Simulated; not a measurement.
# V_O (site 2) in KSbO3 (R-3), charge −1, part 2 of 2

One charge state (−1) of a vacancy in KSbO3 (R-3), run in a cell of 40 host atoms with 1 O taken out.

Plane-wave PAW DFT, LDA; relaxation and single points of a defect supercell at fixed charge in a uniform background.

So far: The structure; Geometry, LDA.

### 2. Geometry, LDA (continued)

Level of this step: plane-wave PAW DFT, LDA; relaxation of all atoms of a defect supercell at fixed charge in a uniform background.

Step by step:

```csv
step,energy less that of the first step (eV),largest force component (eV/Å)
1,0.0000,2.4662
2,-1.0996,1.9157
3,-1.6643,0.5764
4,-1.5523,1.2831
5,-1.7215,0.2670
6,-1.7242,0.0767
7,-1.7307,0.0270
8,-1.7312,0.0110
```

Relaxation step 4 was tried and not accepted.

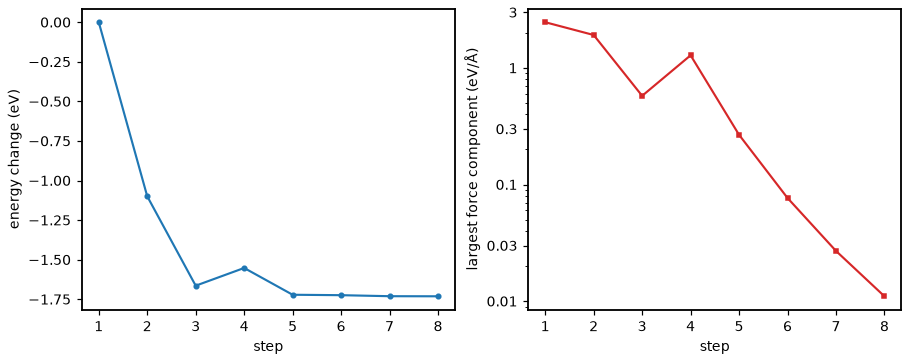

Energy and largest force along the relaxation.

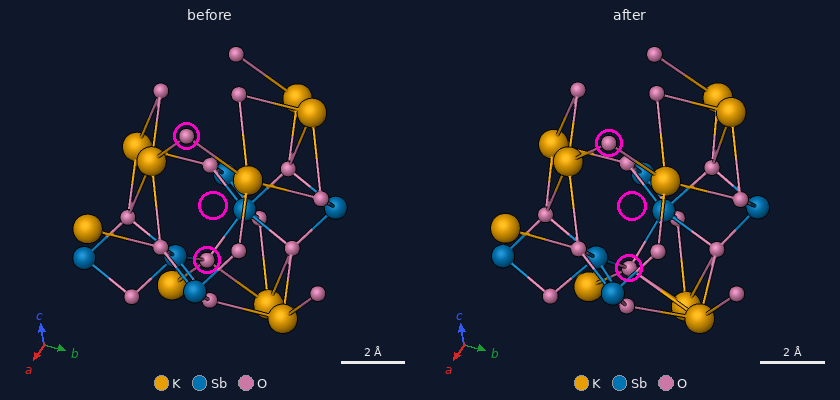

Before and after: the atoms that start within 5 Å of the centre. O7, which moves most, is ringed if it is among them. A ring with no atom in it marks the empty centre.

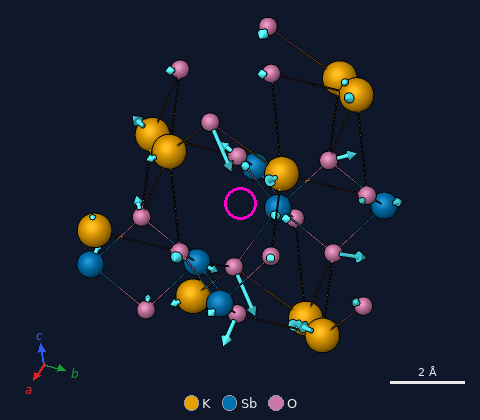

Displacements in the relaxation from the typed sites near the centre, exaggerated, the mean shift taken out; the longest in the cell stands for 0.27 Å. A ring marks the centre wherever it is empty.

The atoms that moved most (Å, from the sites as typed, ahead of the random displacement, the mean shift of all atoms taken out):

```csv
atom,dx,dy,dz,length
O7,-0.093,0.015,-0.248,0.265
O18,-0.044,0.156,-0.082,0.181
O15,-0.037,-0.149,-0.095,0.181
K11,0.117,-0.004,-0.067,0.135
K12,0.126,0.005,0.019,0.128
O35,-0.064,-0.108,-0.005,0.126
K1,0.104,-0.013,0.043,0.113
O29,-0.060,0.082,0.015,0.103
```

The relaxed structure:

```xyz
39
Lattice="-5.3618 9.2870 0.0000 -10.7237 0.0000 0.0000 -2.6809 1.5478 5.9339" Properties=species:S:1:pos:R:3 pbc="T T T"
K    -5.2568    3.0790    5.5368
K    -5.3372    3.1545    0.4395
Sb   -8.0815    4.5991    2.8637
Sb   -2.6562    1.5370    3.0235
O    -4.2680    1.3228    1.8497
O    -6.4029    4.8874    4.1757
O    -7.5818    3.0801    1.5797
O    -3.1871    3.1126    4.1141
O    -4.3167    4.8966    1.8704
O    -6.3352    1.2507    4.1620
K   -10.6056    3.0879    5.4270
K   -10.5958    3.0970    0.4582
Sb  -13.3792    4.6354    2.9164
Sb   -8.0888    1.6026    3.0261
O    -9.6718    1.1136    1.7331
O   -11.7729    4.8997    4.0763
O   -12.7904    3.0615    1.8346
O    -9.7256    5.1050    1.7451
O   -11.7288    1.2438    4.0764
K    -8.0475    7.7368    5.5261
K    -8.0840    7.6581    0.4654
Sb  -10.7336    9.3409    2.9435
Sb   -5.3671    6.1339    3.0813
O    -6.9430    5.8753    1.8650
O    -9.0909    9.5550    4.1058
O   -10.2129    7.7940    1.8240
O    -5.9566    7.7269    4.1162
O    -7.0393    9.5286    1.8433
O    -9.1417    5.9611    4.1205
K   -13.4430    7.7527    5.4999
K   -13.4398    7.8006    0.4677
Sb  -16.0902    9.2185    2.8941
Sb  -10.7358    6.2507    3.0172
O   -12.3630    5.9623    1.8499
O   -14.5547    9.4568    4.1005
O   -15.5522    7.6149    1.8430
O   -11.3243    7.7971    4.1074
O   -12.3655    9.6532    1.8554
O   -14.4111    5.8626    4.1300
```

The largest force component ends at 0.0110 eV/Å, within the tolerance of 0.02 eV/Å. The energy fell by 1.73 eV, counted from the randomly displaced start.

Neighbours of the ideal centre at the end:

```
atom  distance (Å)
Sb14         1.933
 Sb3         1.996
 K11         2.406
  O7         2.722
  O6         2.815
  K2         2.823
 O29         2.890
 O10         2.936
```

### 3. Single point

Defect states can disperse in a cell of this size, so the energy is taken again at a 2×2×2 shifted mesh, on the relaxed structure. This run also reports how far each state near the gap is spread, and the spin density at the nuclei.

The sampling is now a 2×2×2 shifted mesh.

Input file qm1_M1.point/input.yaml:

```yaml
crystal:
  checkpoint: "../qm1_M1.relax.run"
  host: checkpoint
total_charge: -1
basis:
  ecutwfc: 420
  xc_grid: 2
hamiltonian:
  xc: lda
kpoints:
  mp_grid: { grid: [2, 2, 2], shift: [0.5, 0.5, 0.5] }
magnetization:
  spin_polarized: true
  initial_magnetization: 1
  spin_locking: { lock_magnetization: hard }
scf:
  occupations: { method: fermi_dirac, width: 0.01 }
  max_iter: 100
output:
  forces: true
  eigenvalues: true
  charged_corrections:
    epsilon: [3.51, 3.51, 2.86]
    static_epsilon: [8.27, 8.27, 5.66]
    defect_position: [0.221382, 0.518517, 0.68707]
  eigenstates: { localisation: true }
  populations: true
  efg: {}
  band_densities: [{ bands: [v1, v1] }, { bands: [c1, c1] }]
  write_density: true
  write_potential: true
  volumetric_format: npy
checkpoint:
  write: "../qm1_M1.point.run"
  compress: false
  write_wavefunctions: false
  write_every: 100000
```

Command:

```bash
$ dft run input.yaml --threads 2 --pin off --max-ram 3768MiB --backend cpu --events-out ev --progress --plain --runs-dir out
```

Numbers of over 12 decimals in the logs are rounded to 6 here.

Log:

```text
[...]
crystal.checkpoint: the structure is that of <dir>, a `relax` run, at its step 8: its result, under lda at a charge of -1 e; 39 atoms read, 0 with a starting moment; no density is read with it (checkpoint.read); crystal.structure_sha256 for this input is
Sb: output.efg is read without spin–orbit coupling, which moves field gradients at and beside such atoms by some per cent and up to a factor of two; PAW files take it under magnetization.noncollinear and magnetization.spin_orbit
[...]
Crystal: 39 atoms, lattice volume = 590.953 Å³
Basis set: ecut = 420 eV, 11495 PW (Γ), exchange–correlation on 144×144×90 points (8 copies of the dense FFT grid, shifted against one another)
Bands: 205, of which v1, the nominal top of the filled ones, is band 166 counted from 1 (165 counted from 0)
Symmetry: 1 space group operations
[...]
k-points: 4 of 8 (time reversal used)
[...]
Starting moments: Σ|m| = 1 μB on 39 of 39 sites
[...]
SCF iter   1: F=—  HF=-75442.735480 eV  |F-HF|=—  |Δ(HF+E_count)|=         —  Δρ=3.24e-2 (↑3.13e-2 ↓3.24e-2)  dr2=5.05e1  dr2_m=8.78e-2  M=1.000 μB ∫|m|=1.055 μB  β_m=0.30  ethr=3.10e-3  ⟨swp⟩=6.8  Hψ=6624  notcnv=0  defer=154
[...]
SCF iter  14: F=-75424.105294 eV  HF=-75424.105294 eV  |F-HF|=2.04e-10  |Δ(HF+E_count)|=   1.79e-8  Δρ=5.08e-7 (↑4.49e-7 ↓5.08e-7)  dr2=5.77e-9  dr2_m=2.99e-11  M=1.000 μB ∫|m|=1.065 μB  ethr=3.02e-11  ⟨swp⟩=8.0  Hψ=8747  notcnv=0
SCF 1 converged in 14 iterations: F = -75424.105294 eV  dr2 = 5.77e-9
[...]
SCF converged after 14 iterations
[...]
Magnetization: 1.0000 μB (166.0000 up, 165.0000 down)
Absolute magnetization: 1.0504 μB (∫|ρ↑−ρ↓|, with the PAW one-centre terms)
[...]
Per-site moments (μB) at R_I (Å): [(0.000602898, 1.036119), (0.000186861, 1.020795), (0.070852, 0.816956), [... 36 left out ...]
Free energy (F): -75424.105294 eV
[...]
Internal energy: -75424.105294 eV  (E = F + TS)
E sigma→0 (E₀):  -75424.105294 eV
Fermi energy:    8.352910 (↑ 8.775416, ↓ 7.767447) eV
[...]
--- Forces (eV/Å), atoms counted from 1 ---
  atom   1  K     -0.01373326    -0.00112044     0.00151104
  atom   2  K      0.00863354     0.00043357    -0.00531562
  atom   3  Sb    -0.01100111    -0.11763247     0.03870327
  [... 2 atoms left out ...]
  atom   6  O      0.03004759     0.01269926    -0.01848233
  atom   7  O      0.03572077     0.00560113    -0.06214185
  [... 2 atoms left out ...]
  atom  10  O      0.00737262    -0.00245371    -0.01085584
  atom  11  K     -0.01220587    -0.00328895     0.00470661
  [... 2 atoms left out ...]
  atom  14  Sb    -0.06049478     0.11074354     0.06285610
  [... 3 atoms left out ...]
  atom  18  O      0.00073698     0.00732358     0.01052982
  [... 10 atoms left out ...]
  atom  29  O     -0.01546795     0.00779103     0.00520101
  [... 5 atoms left out ...]
  atom  35  O      0.02909902    -0.00176018    -0.02397151
  [... 4 atoms left out ...]
  max |Σ_I F_I| component: 6.90e-6 eV/Å
--- PAW observables at the nuclei: V_zz in 10²¹ V/m², potentials from the cell's mean, atoms counted from 1 ---
  [... 2 lines on atoms farther from the defect left out ...]
  atom   2  K  V_zz =    +2.515525   η = 0.6406   by run symmetry: allowed
            electrostatic potential = -2068.522802 V   contact ρ = 34517.603474 e/Å³   contact ρ_s (e/Å³): all electrons -0.003500, valence -0.003382
  atom   3  Sb V_zz =   -13.138467   η = 0.4327   by run symmetry: allowed
[...]
atom   6  O  V_zz =    +8.914649   η = 0.6684   by run symmetry: allowed
[...]
atom   7  O  V_zz =    +6.655303   η = 0.5219   by run symmetry: allowed
[...]
atom  10  O  V_zz =    +8.192029   η = 0.7325   by run symmetry: allowed
[...]
atom  11  K  V_zz =    +4.002642   η = 0.7371   by run symmetry: allowed
[...]
atom  14  Sb V_zz =   -16.599382   η = 0.2483   by run symmetry: allowed
[...]
atom  18  O  V_zz =    +7.772147   η = 0.7787   by run symmetry: allowed
[...]
atom  29  O  V_zz =    +8.171282   η = 0.6053   by run symmetry: allowed
[...]
atom  35  O  V_zz =    +7.607481   η = 0.6983   by run symmetry: allowed
[...]
F Makov-Payne    = n/a  (the rows are of the electrons' constant alone; dft place-levels tells what screens the charge)
[...]
--- Band table (eV; the first three rows and the last of 8) ---
[...]
[... further k-points left out ...]
--- Löwdin populations: 39 sites ---
  site symbol       q [e]    m [muB]
     0      K      8.2025     0.0000
     1      K      8.2106     0.0006
     2     Sb     13.4271     0.2414
  [... 2 atoms left out ...]
     5      O      6.9132     0.0713
     6      O      6.9365     0.1219
  [... 2 atoms left out ...]
     9      O      6.9127     0.0535
    10      K      8.2200    -0.0007
  [... 2 atoms left out ...]
    13     Sb     13.5172     0.1706
  [... 3 atoms left out ...]
    17      O      6.9145     0.0468
  [... 10 atoms left out ...]
    28      O      6.9077     0.0984
  [... 5 atoms left out ...]
    34      O      6.9171     0.0737
  [... 4 atoms left out ...]
  spilling = 0.007116 (of n_electrons = 331.000000)
--- Band densities, each state counted as filled ---
  window                                       electrons  max residual (eV)  cut levels
  bands: [v1, v1]                    1.000000 + 1.000000             2.2e-4           0
  bands: [c1, c1]                    1.000000 + 1.000000             1.9e-4           0
```

The job ended after 2.9 min (2 threads of Arm Neoverse V2, shared host; peak memory 1.8 GiB; 5.7 min of CPU time).

Reading the cycles: dr2 is the Hartree energy of the density residual (eV), the measure of convergence; HF is the Harris–Foulkes estimate of the energy, which meets the free energy F at convergence.

Under LDA at a 2×2×2 shifted mesh the largest force component on this structure is 0.12 eV/Å, so it isn't at rest in these settings.

From eigenstates.tsv, first k-point; energies on the run's zero. The participation number counts the atoms that a state is spread over, of 39; bands count from 0.

```
spin  band  energy (eV)  occupation  participation  largest share on  share
down   159        5.427        1.00           12.8               O15   0.18
down   160        5.443        1.00           16.6               O24   0.10
down   161        5.480        1.00           14.8                O6   0.14
down   162        5.519        1.00            9.2               O15   0.24
down   163        5.648        1.00            3.4                O7   0.53
down   164        7.021        1.00            7.1                O7   0.29
down   165        8.533        0.00            9.4               Sb3   0.20
down   166        9.304        0.00           30.9               Sb4   0.06
down   167       10.313        0.00           24.1              Sb23   0.09
down   168       10.639        0.00           24.1              Sb22   0.08
down   169       10.730        0.00           26.1              Sb33   0.07
  up   160        5.389        1.00           18.4               O38   0.10
  up   161        5.421        1.00           16.3                O6   0.12
  up   162        5.467        1.00            9.2               O15   0.25
  up   163        5.572        1.00            4.1                O7   0.47
  up   164        6.841        1.00            7.1                O7   0.29
  up   165        8.275        1.00            9.2               Sb3   0.20
  up   166        9.276        0.00           30.8              Sb13   0.06
  up   167       10.296        0.00           24.1              Sb23   0.09
  up   168       10.620        0.00           24.3              Sb33   0.07
  up   169       10.711        0.00           26.3              Sb33   0.07
  up   170       11.028        0.00           26.3              Sb23   0.09
```

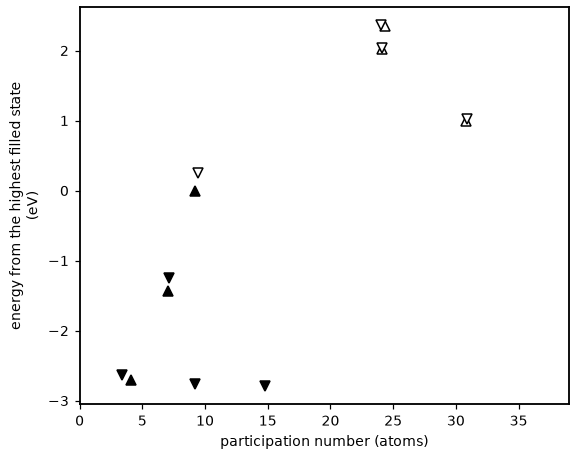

States next to the filling edge at the first k-point: energy against spread. Filled marks are occupied, open marks empty; triangles up and down are the spins.

Under LDA at the first k-point of a 2×2×2 shifted mesh, the highest filled state is spin up, spread over 9 of 39 atoms, and the lowest empty one, 0.26 eV above it, is spin down, spread over 9 of 39 atoms.

Valence electrons by atom (Löwdin), nearest atoms first, with the excess over far atoms of the same element, which can also hold differences between inequivalent host sites (the log counts sites from 0):

```csv
atom,distance from the centre (Å),electrons,excess
Sb14,1.93,13.517,0.654
Sb3,2.00,13.427,0.564
K11,2.41,8.220,0.020
O7,2.72,6.937,0.032
O6,2.81,6.913,0.009
K2,2.82,8.211,0.011
O29,2.89,6.908,0.003
O10,2.94,6.913,0.008
```

The largest moments in the atoms' spheres: O7 0.12, O29 0.09, Sb3 0.07, O35 0.07, O6 0.07, Sb14 0.06 μB.

Contact couplings A = (2/3) μ0 ge μB gN μN ρs / (2S h), for each element's most abundant magnetic isotope:

```
atom  isotope  distance from the centre (Å)  contact spin density (e/Å³)  A (MHz)
 Sb3    121Sb                          2.00                         44.4   7087.0
Sb14    121Sb                          1.93                         35.7   5691.8
Sb23    121Sb                          4.53                         1.02    162.5
Sb22    121Sb                          4.60                        0.815    130.0
Sb33    121Sb                          3.94                        0.517     82.4
Sb32    121Sb                          4.03                        0.419     66.8
 O29      17O                          2.89                        0.557    -50.1
  O6      17O                          2.81                        0.528    -47.4
 O35      17O                          3.01                        0.406    -36.5
 O10      17O                          2.94                        0.391    -35.1
```

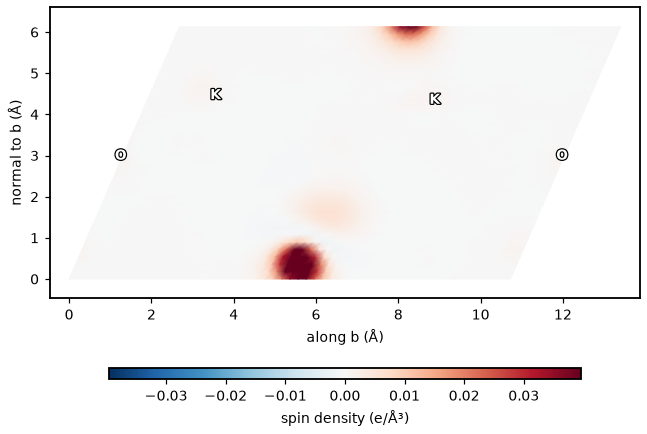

Spin density in the bc plane at fractional x = 0.221, through the centre, with atoms of K and O within 0.45 Å of it.

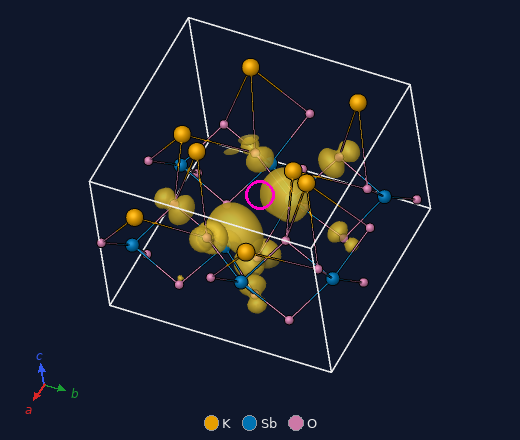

Surfaces of spin density = ±0.031 e/Å³, which hold about 50 % of the integral of its size. The two colours are the two signs. A ring marks the centre wherever it is empty.

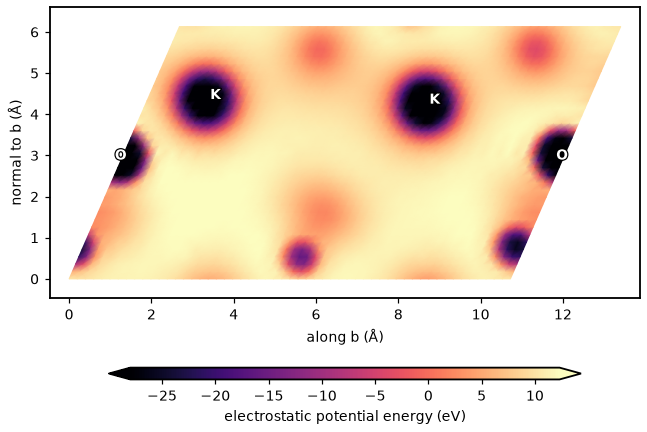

Electrostatic potential energy in the bc plane at fractional x = 0.221, through the centre, with atoms of K and O within 0.45 Å of it. With pseudopotentials it is smooth inside the atoms' cores, unlike the true potential.

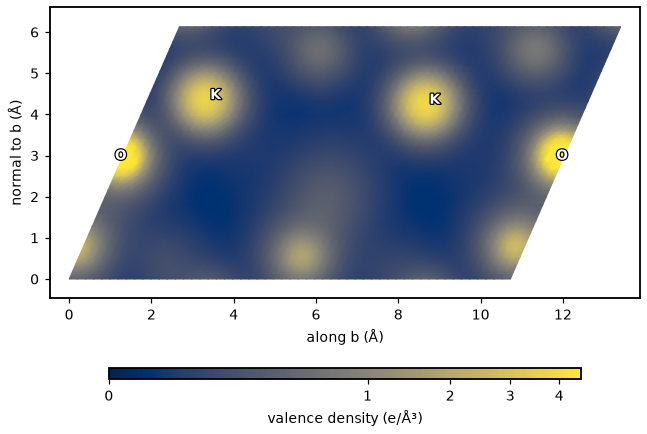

Valence density in the bc plane at fractional x = 0.221, through the centre, with atoms of K and O within 0.45 Å of it. It is the smooth field of the valence electrons, not physical close to the nuclei. The colour scale is stretched toward low values.

From the caveats of place-levels on the LDA run of this state at a 2×2×2 shifted mesh, each cut to its opening words:

- charge −1 (1 μB): how wide its charge is, is not read beside other atoms or cores, and a band state would take no correction
- charge −1 (1 μB): a band-filling correction moves a carrier to the host's band edge, which changes its energy by -0.077 eV
- charge −1 (1 μB): its displacements don't fall off away from the defect: farther atoms stand 0.061 Å off the host's places

### 4. What came out

| Quantity | Value |
| --- | --- |
| charge | −1 |
| total moment | 1.00 μB, locked in the input |
| energy gained in the first finished relaxation of this state as set up | 1.73 eV, from the randomly displaced start |
| largest displacement from the ideal sites | 0.27 Å |
| atoms nearest to the centre | Sb 1.93, Sb 2.00, K 2.41, O 2.72, O 2.81, K 2.82 Å |
| highest filled state at the first k-point | spin up, spread over 9 of 39 atoms |
| lowest empty state at the first k-point | 0.26 eV above it, spin down, spread over 9 of 39 atoms |
| largest moment in an atom's sphere | 0.12 μB on O7 |

At charge −1 the cell relaxes by 1.73 eV from its start (a figure that depends in part on that start) in its first finished relaxation; after the last one (LDA) atoms stand up to 0.27 Å from the ideal sites; at the first k-point the highest filled state is spread over 9 of 39 atoms and the lowest empty one lies 0.26 eV above it. place-levels (LDA) holds charge −1 at 1 μB, and puts (0/−1) at 3.26 eV (with band filling) above the valence top, with a gap of 3.01 eV. The energy fell by 1.731 eV from the randomly displaced start; against the sites as typed, O7 ends farthest off, by 0.27 Å, once the mean shift is taken out. Under LDA at a 2×2×2 shifted mesh, the place-levels run that reads this state adds a band-filling term of -0.08 eV, which it does where it finds carriers beyond a band edge of the host. Keep in mind: the images are only 6.7 Å apart; LDA makes the gap too small and tends to spread out bound carriers; spin–orbit coupling, which can matter with heavy atoms, is left out; force components of up to 0.12 eV/Å remain in a run at the final settings.

[Logs are printed without paths, hosts, clocks, repeated set-up lines and the standing remarks that a program may print on its own settings, such as how far it seeks lower states.]

[Hosts, paths, dates, database ids (printed as entryN), source tags and the programs' standing remarks are cut or masked in the printed files.]

[A defect's name tells the site on which it was built; relaxed atoms can leave that site.]

[For some hosts the program warned that the k-mesh of the response run may be too coarse for force constants and the static dielectric constant; such warnings are not shown here.]
